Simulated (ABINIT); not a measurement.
# Atoms in Mg₂Ge

Mg₂Ge (space group Fm3̄m, No. 225), a = 6.288 Å. Cell and atoms were relaxed with LDA in ABINIT.

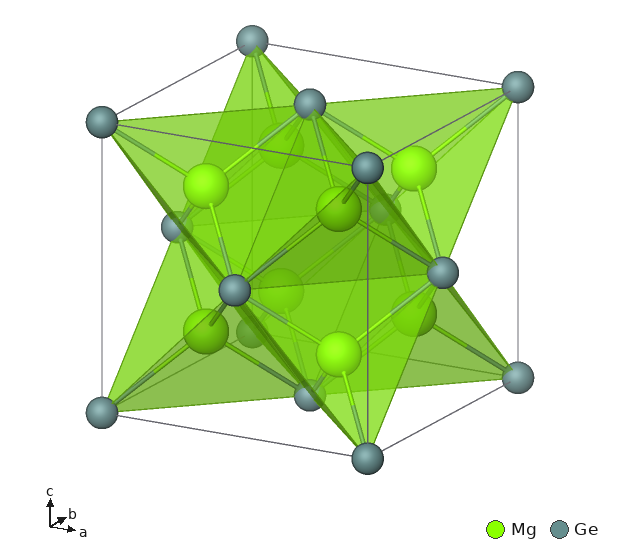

The Mg atoms sit inside the shaded polyhedra. The frame is the conventional cell.

Each Mg has four Ge neighbours, 2.72 Å away, at the corners of a regular tetrahedron. The MgGe₄ tetrahedra share edges and corners with one another. Each Ge is bound to eight Mg. The bonds link all atoms into one three-dimensional net.

The conventional cell holds 4 formula units in 248.6 Å³, which makes a density of 3.24 g/cm³.

The run (ABINIT, relax cell and atoms, LDA, Mg2Ge, 3 atoms, k-mesh 6×6×6, cutoff 544.2 eV) took 31 s on 4 MPI ranks of Arm Neoverse V2, shared host.
